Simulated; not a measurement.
**Molecular dynamics, with input and output: C2H5ClGeO (part 1 of 2)**

System: C2H5ClGeO.
Method: RKS r2SCAN-d3bjatm/def2-SVP.

The geometry comes from this level: PBE0-D4/def2-TZVP.

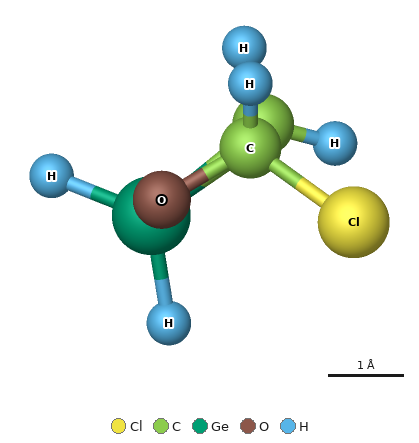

**Figure 1.** The structure as given in the input (ball-and-stick view, seen at a tilt). Sticks mark near contacts. Bond lengths as drawn: C–C 1.54 Å, C–Cl 1.82 Å, C–Ge 1.96 to 2.37 Å, C–H 1.09 Å, C–O 1.39 Å, Ge–H 1.54 Å and Ge–O 1.83 Å.

### The input
```yaml
crystal:
  periodic: [false, false, false]
  atoms:
    - {symbol: Cl, position_ang: [-1.395796, -0.551247, -1.973599]}
    - {symbol: C, position_ang: [-1.053183, -0.167031, -0.228260]}
    - {symbol: C, position_ang: [0.218599, -0.895872, 0.234861]}
    - {symbol: Ge, position_ang: [1.009120, 0.897207, 0.261370]}
    - {symbol: O, position_ang: [-0.768885, 1.182823, -0.061523]}
    - {symbol: H, position_ang: [-1.974618, -0.444966, 0.285030]}
    - {symbol: H, position_ang: [0.106573, -1.323744, 1.231568]}
    - {symbol: H, position_ang: [0.603890, -1.642251, -0.452924]}
    - {symbol: H, position_ang: [1.431568, 1.523413, 1.598389]}
    - {symbol: H, position_ang: [1.905832, 1.370467, -0.891913]}
basis:
  gaussian: {orbitals: def2-SVP}
hamiltonian: {xc: {name: r2SCAN}, dispersion: d3bjatm}
md: {timestep: 2 fs, n_steps: 30, ensemble: nvt_langevin, temperature: 1500, initial_velocities: maxwell_boltzmann, friction: 0.01, seed: 270}
```

Launched with:
```bash
dft run in.yaml --threads 4 --pin off --events-out ev --progress --plain --max-ram 10444MiB
```

### Log
```
Functional definition: r2SCAN
  name "r2SCAN"
  cite "Furness, Kaplan, Ning, Perdew & Sun, J. Phys. Chem. Lett. 11, 8208 (2020) doi:10.1021/acs.jpclett.0c02405"
  cite "Furness, Kaplan, Ning, Perdew & Sun, J. Phys. Chem. Lett. 11, 9248 (2020) doi:10.1021/acs.jpclett.0c03077"
  parent r2scan
  parameter k0 = 0.174
  parameter k1 = 0.065
  parameter a1 = 4.9479
  exchange = r2scan_x(k0 = k0, k1 = k1, a1 = a1)
  correlation = r2scan_c
1295 factors; their error is unknown
mean field evaluation 1: about -73218.0011 eV, gradient 6.0e1 eV
mean field evaluation 2: about -73189.1479 eV, gradient 1.3e2 eV
mean field evaluation 4: about -73225.5157 eV, gradient 1.0e1 eV
mean field evaluation 8: about -73225.7419 eV, gradient 1.4e-1 eV
mean field evaluation 16: about -73225.6632 eV, gradient 2.5e-4 eV
mean field -73225.66322213 eV, -2690.9934892760 hartree, gradient 1.4e-5 eV, S^2 0.000000; 0 other end points of the search recorded, 0 dependent functions left out
the calculation of the forces begins
reference -73225.66323141 eV, -2690.9934896171 hartree; 37, 37 occupied and 80, 80 virtual orbitals, 1295 factors
md step     0: t =     0.00 fs  T =  1350.0 K  F+E_penalty+E_count = -73225.72939573 eV  E_kin = 1.745010 eV  (30 SCF iters)
these checks for a lower state are left out or cut short: starts, cluster_reference, orbital_swaps, neighbouring_geometries, increment
1295 factors; their error is unknown
mean field -73225.32854017 eV, -2690.9811899409 hartree, gradient 2.1e-5 eV, S^2 0.000000; 0 other end points of the search recorded, 0 dependent functions left out
the calculation of the forces begins
reference -73225.32854945 eV, -2690.9811902818 hartree; 37, 37 occupied and 80, 80 virtual orbitals, 1295 factors
md step     1: t =     2.00 fs  T =  1197.6 K  F+E_penalty+E_count = -73225.39459811 eV  E_kin = 1.548032 eV  (31 SCF iters, 3 dispersion substeps)
[... from here on the SCF iterations and repeated set-up lines of each step are left out, up to the last step ...]
md step     2: t =     4.00 fs  T =  1034.5 K  F+E_penalty+E_count = -73225.19258908 eV  E_kin = 1.337159 eV  (31 SCF iters, 3 dispersion substeps)
md step     3: t =     6.00 fs  T =   949.0 K  F+E_penalty+E_count = -73224.96632802 eV  E_kin = 1.226673 eV  (32 SCF iters, 3 dispersion substeps)
md step     4: t =     8.00 fs  T =   796.0 K  F+E_penalty+E_count = -73224.82509333 eV  E_kin = 1.028919 eV  (32 SCF iters, 3 dispersion substeps)
md step     5: t =    10.00 fs  T =   946.6 K  F+E_penalty+E_count = -73224.89911177 eV  E_kin = 1.223577 eV  (30 SCF iters, 3 dispersion substeps)
md step     6: t =    12.00 fs  T =   958.3 K  F+E_penalty+E_count = -73224.72511748 eV  E_kin = 1.238744 eV  (30 SCF iters, 3 dispersion substeps)
md step     7: t =    14.00 fs  T =  1043.2 K  F+E_penalty+E_count = -73224.88823592 eV  E_kin = 1.348401 eV  (31 SCF iters, 3 dispersion substeps)
md step     8: t =    16.00 fs  T =   929.3 K  F+E_penalty+E_count = -73224.68876724 eV  E_kin = 1.201167 eV  (31 SCF iters, 3 dispersion substeps)
md step     9: t =    18.00 fs  T =   905.4 K  F+E_penalty+E_count = -73224.57797588 eV  E_kin = 1.170285 eV  (32 SCF iters, 3 dispersion substeps)
md step    10: t =    20.00 fs  T =   932.1 K  F+E_penalty+E_count = -73224.65823153 eV  E_kin = 1.204779 eV  (33 SCF iters, 3 dispersion substeps)
md step    11: t =    22.00 fs  T =  1061.5 K  F+E_penalty+E_count = -73224.77406954 eV  E_kin = 1.372065 eV  (32 SCF iters, 3 dispersion substeps)
md step    12: t =    24.00 fs  T =  1031.8 K  F+E_penalty+E_count = -73224.60582975 eV  E_kin = 1.333710 eV  (33 SCF iters, 3 dispersion substeps)
md step    13: t =    26.00 fs  T =   799.4 K  F+E_penalty+E_count = -73224.42944719 eV  E_kin = 1.033367 eV  (33 SCF iters, 3 dispersion substeps)
md step    14: t =    28.00 fs  T =   975.7 K  F+E_penalty+E_count = -73224.50323793 eV  E_kin = 1.261160 eV  (33 SCF iters, 3 dispersion substeps)
md step    15: t =    30.00 fs  T =   934.8 K  F+E_penalty+E_count = -73224.38058148 eV  E_kin = 1.208280 eV  (33 SCF iters, 3 dispersion substeps)
md step    16: t =    32.00 fs  T =   929.2 K  F+E_penalty+E_count = -73224.43371686 eV  E_kin = 1.201104 eV  (31 SCF iters, 3 dispersion substeps)
md step    17: t =    34.00 fs  T =   780.4 K  F+E_penalty+E_count = -73224.31340264 eV  E_kin = 1.008795 eV  (34 SCF iters, 3 dispersion substeps)
md step    18: t =    36.00 fs  T =   983.4 K  F+E_penalty+E_count = -73224.50624731 eV  E_kin = 1.271198 eV  (32 SCF iters, 3 dispersion substeps)
md step    19: t =    38.00 fs  T =  1134.3 K  F+E_penalty+E_count = -73224.52847302 eV  E_kin = 1.466132 eV  (33 SCF iters, 3 dispersion substeps)
md step    20: t =    40.00 fs  T =  1199.8 K  F+E_penalty+E_count = -73224.60297205 eV  E_kin = 1.550832 eV  (31 SCF iters, 3 dispersion substeps)
md step    21: t =    42.00 fs  T =  1177.7 K  F+E_penalty+E_count = -73224.66404502 eV  E_kin = 1.522351 eV  (32 SCF iters, 3 dispersion substeps)
md step    22: t =    44.00 fs  T =  1243.9 K  F+E_penalty+E_count = -73224.59196937 eV  E_kin = 1.607882 eV  (33 SCF iters, 3 dispersion substeps)
md step    23: t =    46.00 fs  T =  1411.3 K  F+E_penalty+E_count = -73224.68651885 eV  E_kin = 1.824195 eV  (33 SCF iters, 3 dispersion substeps)
md step    24: t =    48.00 fs  T =  1134.2 K  F+E_penalty+E_count = -73224.42498209 eV  E_kin = 1.466057 eV  (32 SCF iters, 3 dispersion substeps)
md step    25: t =    50.00 fs  T =  1301.4 K  F+E_penalty+E_count = -73224.59665977 eV  E_kin = 1.682151 eV  (32 SCF iters, 3 dispersion substeps)
md step    26: t =    52.00 fs  T =  1153.9 K  F+E_penalty+E_count = -73224.62930184 eV  E_kin = 1.491535 eV  (32 SCF iters, 3 dispersion substeps)
md step    27: t =    54.00 fs  T =  1083.5 K  F+E_penalty+E_count = -73224.63631991 eV  E_kin = 1.400503 eV  (34 SCF iters, 3 dispersion substeps)
md step    28: t =    56.00 fs  T =  1287.9 K  F+E_penalty+E_count = -73224.70399920 eV  E_kin = 1.664792 eV  (33 SCF iters, 3 dispersion substeps)
md step    29: t =    58.00 fs  T =  1175.9 K  F+E_penalty+E_count = -73224.50753090 eV  E_kin = 1.520020 eV  (33 SCF iters, 3 dispersion substeps)
these checks for a lower state are left out or cut short: starts, cluster_reference, orbital_swaps, neighbouring_geometries, increment
1295 factors; their error is unknown
mean field -73224.61080611 eV, -2690.9548137008 hartree, gradient 1.1e-5 eV, S^2 0.000000; 0 other end points of the search recorded, 0 dependent functions left out
the calculation of the forces begins
reference -73224.61081558 eV, -2690.9548140487 hartree; 37, 37 occupied and 80, 80 virtual orbitals, 1295 factors
1295 factors; their error is unknown
mean field evaluation 256: about -73222.7063 eV, gradient 2.9e1 eV
mean field -73224.61080611 eV, -2690.9548137008 hartree, gradient 1.5e-5 eV, S^2 0.000000; 1 other end points of the search recorded, 0 dependent functions left out
the calculation of the forces begins
reference -73224.61081558 eV, -2690.9548140487 hartree; 37, 37 occupied and 80, 80 virtual orbitals, 1295 factors
md step    30: t =    60.00 fs  T =  1325.9 K  F+E_penalty+E_count = -73224.67592739 eV  E_kin = 1.713891 eV  (33 SCF iters, 3 dispersion substeps)
```

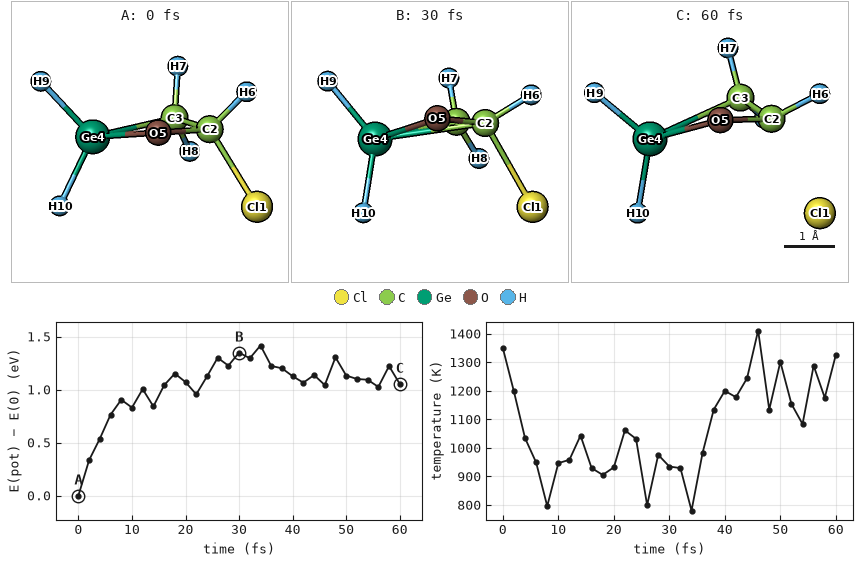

**Figure 2.** Frames of the molecular dynamics (ball-and-stick, seen at a tilt) above the curves, on which the letters mark them. The trajectory kept here has 31 frames over 60 fs. The temperature starts at 1350 K, ranges from 780 to 1411 K and averages 1141 K over the second half. The potential energy ends 1.053 eV above its first value. After an unweighted best fit of the last frame on the first, the root-mean-square displacement is 0.25 Å.

```
Total energy: -73224.67593685 eV, -2690.9572072114 hartree
Atom 0 at    -1.495471    -0.734989    -1.772548 Å, force     0.912731     0.262242     1.292134 eV/Å
Atom 1 at    -0.929948    -0.336534     0.237271 Å, force    -1.421511    -0.221343     0.601923 eV/Å
Atom 2 at     0.473605    -0.881268     0.583605 Å, force    -0.729964     2.206090    -4.362978 eV/Å
Atom 3 at     1.033270     1.206920     0.152250 Å, force    -2.104442    -3.613287    -0.824222 eV/Å
Atom 4 at    -0.887464     1.005708     0.470262 Å, force     0.912397    -0.271438    -0.749048 eV/Å
Atom 5 at    -1.911340    -0.833595     0.638880 Å, force     1.795470     0.839885    -0.430907 eV/Å
Atom 6 at     0.649658    -0.908241     1.593667 Å, force     0.196229    -0.483664     3.090600 eV/Å
Atom 7 at     0.806035    -1.748823     0.000330 Å, force     0.199969     0.066567     0.124567 eV/Å
Atom 8 at     1.618391     1.975961     1.251661 Å, force     0.505748     0.889753     0.860551 eV/Å
Atom 9 at     1.489054     1.421667    -1.314732 Å, force    -0.266627     0.325195     0.397382 eV/Å
Dipole moment:     0.846469     0.255573     0.603438 e Å
```

### Trajectory as extended XYZ (Å, eV, eV/Å), 31 frames, from step=0 to step=30
```
10
Properties=species:S:1:pos:R:3:forces:R:3 step=0 time_fs=0.0 energy=-73225.72940 temperature=1350.0
Cl   -1.3958   -0.5512   -1.9736   -0.0667  -0.0961  -0.4143
C    -1.0532   -0.1670   -0.2283    0.1542   0.0711   0.0619
C     0.2186   -0.8959    0.2349    0.0304   0.2429  -0.0022
Ge    1.0091    0.8972    0.2614    0.3025   0.1007   0.0118
O    -0.7689    1.1828   -0.0615   -0.1776   0.2358   0.0574
H    -1.9746   -0.4450    0.2850   -0.3332  -0.0916   0.1947
H     0.1066   -1.3237    1.2316   -0.0227  -0.1419   0.3319
H     0.6039   -1.6423   -0.4529    0.1362  -0.2830  -0.2356
H     1.4316    1.5234    1.5984   -0.0187  -0.0214  -0.0099
H     1.9058    1.3705   -0.8919   -0.0045  -0.0166   0.0043
10
Properties=species:S:1:pos:R:3:forces:R:3 step=1 time_fs=2.0 energy=-73225.39460 temperature=1197.6
Cl   -1.3890   -0.5611   -1.9692   -0.0307   0.1038  -0.1182
C    -1.0317   -0.1730   -0.2117    0.8648   1.0865  -1.0130
C     0.2133   -0.8788    0.2208    1.8224  -1.2114  -2.2903
Ge    0.9933    0.8982    0.2509    2.5659   0.9383   0.4328
O    -0.7487    1.1915   -0.0166   -0.9758   0.1414  -0.3681
H    -1.9173   -0.4025    0.2792   -2.1406  -0.7206   1.1324
H     0.2305   -1.3239    1.1732   -0.4366  -0.6646   1.8218
H     0.6180   -1.6666   -0.5015   -0.4904   1.0274   0.7129
H     1.5215    1.4995    1.6551   -0.4723  -0.4101  -0.9474
H     1.9816    1.4018   -0.9094   -0.7067  -0.2908   0.6369
10
Properties=species:S:1:pos:R:3:forces:R:3 step=2 time_fs=4.0 energy=-73225.19259 temperature=1034.5
Cl   -1.3816   -0.5727   -1.9627    0.0358   0.2980   0.0050
C    -1.0082   -0.1777   -0.2011   -1.8500   1.2863  -0.2125
C     0.2149   -0.8659    0.2031    2.9569  -3.0848  -0.3880
Ge    0.9774    0.9010    0.2408    4.3203   1.1840   0.9014
O    -0.7309    1.2013    0.0291   -1.9504  -0.0032  -0.7767
H    -1.9460   -0.3863    0.2950   -0.5370  -0.4307   0.3372
H     0.3224   -1.3613    1.1936   -0.7411   0.3528  -0.1365
H     0.6149   -1.6535   -0.5386   -0.5647   1.2130   0.8787
H     1.6013    1.4595    1.6654   -0.7623  -0.4836  -1.1923
H     2.0154    1.4239   -0.8838   -0.9075  -0.3319   0.5837
10
Properties=species:S:1:pos:R:3:forces:R:3 step=3 time_fs=6.0 energy=-73224.96633 temperature=949.0
Cl   -1.3751   -0.5819   -1.9559    0.1115   0.4845   0.0709
C    -0.9901   -0.1775   -0.1909   -4.4801   0.9835   0.8737
C     0.2281   -0.8666    0.1882    2.7210  -2.7945   1.6194
Ge    0.9621    0.9041    0.2312    5.4569   0.9123   1.4335
O    -0.7162    1.2098    0.0758   -3.0892  -0.2052  -1.0734
H    -2.0125   -0.4053    0.3196    1.6566   0.1037  -0.6224
H     0.3691   -1.3926    1.2142   -0.9044   0.9616  -1.2656
H     0.5851   -1.6056   -0.5417    0.0287   0.1221  -0.0604
H     1.6561    1.4175    1.6284   -0.8734  -0.4121  -0.9754
H     1.9946    1.4360   -0.8268   -0.6275  -0.1560  -0.0003
10
Properties=species:S:1:pos:R:3:forces:R:3 step=4 time_fs=8.0 energy=-73224.82509 temperature=796.0
Cl   -1.3690   -0.5885   -1.9481    0.1178   0.6387   0.1336
C    -0.9881   -0.1761   -0.1787   -4.3861   0.6386   1.2245
C     0.2515   -0.8780    0.1818    1.1313  -0.5220   2.3216
Ge    0.9487    0.9075    0.2219    5.6416   0.1920   1.8915
O    -0.7074    1.2197    0.1198   -4.0943  -0.5023  -1.2390
H    -2.0316   -0.4266    0.3290    2.1036   0.3269  -0.7450
H     0.3711   -1.3952    1.1811   -0.6931   0.6401  -0.6329
H     0.5520   -1.5641   -0.5398    0.8106  -1.4243  -1.5805
H     1.6764    1.3801    1.5629   -0.7373  -0.2392  -0.4090
H     1.9281    1.4400   -0.7783    0.1059   0.2516  -0.9648
10
Properties=species:S:1:pos:R:3:forces:R:3 step=5 time_fs=10.0 energy=-73224.89911 temperature=946.6
Cl   -1.3624   -0.5956   -1.9373   -0.0326   0.7670   0.1464
C    -1.0055   -0.1769   -0.1633   -1.4689   0.7884   0.4505
C     0.2786   -0.8893    0.1776    0.0704   0.4093  -0.5802
Ge    0.9390    0.9099    0.2148    5.0195  -0.5851   1.7523
O    -0.7072    1.2319    0.1606   -4.6539  -0.8768  -1.2779
H    -1.9701   -0.4291    0.3146    0.3290  -0.0349   0.1157
H     0.3373   -1.3859    1.1155   -0.2523  -0.4686   1.3415
H     0.5519   -1.5697   -0.5963    0.5238  -0.6932  -0.7059
H     1.6670    1.3405    1.4891   -0.2728   0.0744   0.5033
H     1.8494    1.4546   -0.7725    0.7378   0.6194  -1.7459
10
Properties=species:S:1:pos:R:3:forces:R:3 step=6 time_fs=12.0 energy=-73224.72512 temperature=958.3
Cl   -1.3547   -0.6043   -1.9245   -0.2961   0.8873   0.1982
C    -1.0313   -0.1759   -0.1465    3.7847   1.6913  -1.7317
C     0.3068   -0.8994    0.1662   -0.6859  -0.3930  -1.2286
Ge    0.9324    0.9112    0.2096    4.5724  -0.6531   0.5793
O    -0.7185    1.2442    0.2009   -4.5014  -1.2927  -1.2437
H    -1.8861   -0.4143    0.3143   -3.7194  -1.1837   2.1216
H     0.2852   -1.4014    1.1242    0.0926  -0.2546   0.6051
H     0.5704   -1.5969   -0.6681    0.0525   0.3964   0.7981
H     1.6580    1.2985    1.4388    0.2613   0.3849   1.2657
H     1.7842    1.5004   -0.8330    0.4393   0.4171  -1.3639
10
Properties=species:S:1:pos:R:3:forces:R:3 step=7 time_fs=14.0 energy=-73224.88824 temperature=1043.2
Cl   -1.3463   -0.6119   -1.9114   -0.4860   0.9951   0.1843
C    -1.0459   -0.1667   -0.1365    1.6014   0.6328  -0.1588
C     0.3346   -0.9087    0.1516   -1.7634  -0.8603   0.8032
Ge    0.9284    0.9132    0.2046    4.5276   0.2015  -0.6835
O    -0.7433    1.2549    0.2367   -3.5280  -1.7181  -1.2647
H    -1.9389   -0.4277    0.3890   -0.8797  -0.4749   0.4585
H     0.2304   -1.4270    1.1831    0.5863   0.6771  -1.4646
H     0.5847   -1.6047   -0.6924   -0.0099   0.3973   0.9655
H     1.6676    1.2660    1.4376    0.3465   0.4557   1.0961
H     1.7344    1.5750   -0.9587   -0.3948  -0.3063   0.0640
10
Properties=species:S:1:pos:R:3:forces:R:3 step=8 time_fs=16.0 energy=-73224.68877 temperature=929.3
Cl   -1.3394   -0.6194   -1.8979   -0.6158   1.0819   0.1057
C    -1.0539   -0.1525   -0.1263   -0.7585  -0.5044   1.4694
C     0.3587   -0.9195    0.1387   -2.7274   0.3686   2.1549
Ge    0.9282    0.9159    0.1990    4.1553   1.0186  -0.9860
O    -0.7768    1.2606    0.2669   -2.2567  -2.1176  -1.3209
H    -2.0251   -0.4595    0.4687    1.8078   0.3297  -1.2133
H     0.1967   -1.4255    1.1826    0.9230   0.7078  -1.6924
H     0.5879   -1.5894   -0.6815    0.2236  -0.3873   0.0288
H     1.6863    1.2558    1.4756    0.0204   0.3417   0.2556
H     1.6747    1.6452   -1.0953   -0.7717  -0.8389   1.1982
10
Properties=species:S:1:pos:R:3:forces:R:3 step=9 time_fs=18.0 energy=-73224.57798 temperature=905.4
Cl   -1.3353   -0.6284   -1.8837   -0.7406   1.1449  -0.0110
C    -1.0615   -0.1374   -0.1093   -1.0229  -0.9448   1.6234
C     0.3732   -0.9275    0.1304   -2.8279   2.0447   1.0740
Ge    0.9313    0.9182    0.1936    3.2864   1.4373  -0.6980
O    -0.8151    1.2621    0.2936   -0.9945  -2.3964  -1.3544
H    -2.0437   -0.4783    0.4950    2.1461   0.4731  -1.4218
H     0.2064   -1.4021    1.1007    0.7522  -0.2210   0.2928
H     0.5816   -1.5856   -0.6794    0.3602  -0.7408  -0.6074
H     1.7001    1.2683    1.5235   -0.3086   0.1909  -0.5385
H     1.5751    1.6793   -1.1841   -0.6505  -0.9877   1.6409
```

Run time: the run behind this (10 atoms in its input) took 88 s (wall time) on 4 threads of Arm Neoverse V1. The host was shared, and the program was a development build.
